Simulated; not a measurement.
# Bands of Th₂N₂Te along high-symmetry lines

Th₂N₂Te (space group I4/mmm, No. 139); a = 4.094 Å and c = 13.014 Å. The bands below were calculated with the PBEsol functional (a plane-wave cutoff of 420 eV and 10 × 10 × 10 k-points). Dots are the computed points. Zero is the top of the valence band.

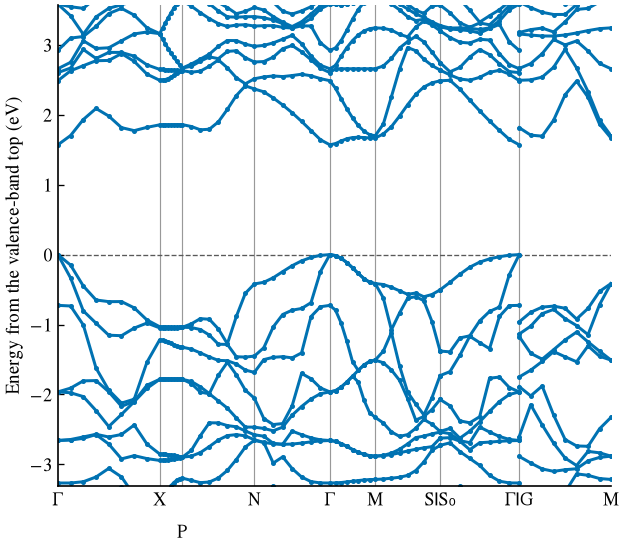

Both band edges lie at Γ on this path. The smallest gap on the path, 1.57 eV, is a vertical one to within 0.01 eV. PBEsol as a rule gives too small a gap, so the measured one is probably larger. Spin–orbit coupling is left out; with Th and Te in the crystal it would split and shift some of these bands, gaps included.

| point | highest filled (eV) | lowest empty (eV) | difference (eV) |
| --- | --- | --- | --- |
| Γ | 0.00 | 1.57 | 1.57 |
| X | −1.03 | 1.86 | 2.89 |
| P | −1.04 | 1.86 | 2.90 |
| N | −0.42 | 2.37 | 2.79 |
| M | −0.41 | 1.67 | 2.08 |
| S | −0.51 | 2.49 | 2.99 |
| S₀ | −0.51 | 2.49 | 2.99 |
| G | −0.96 | 1.81 | 2.78 |

Measured cost: 8.4 s on 4 threads of Intel Xeon at 2.60GHz (Ice Lake), shared host (SCF, dense-mesh levels and bands, from a saved state, PBEsol, Th2TeN2, 5 atoms, k-mesh 10×10×10, cutoff 420 eV, dense mesh 12×12×12). The earlier runs whose files it reads are not counted.
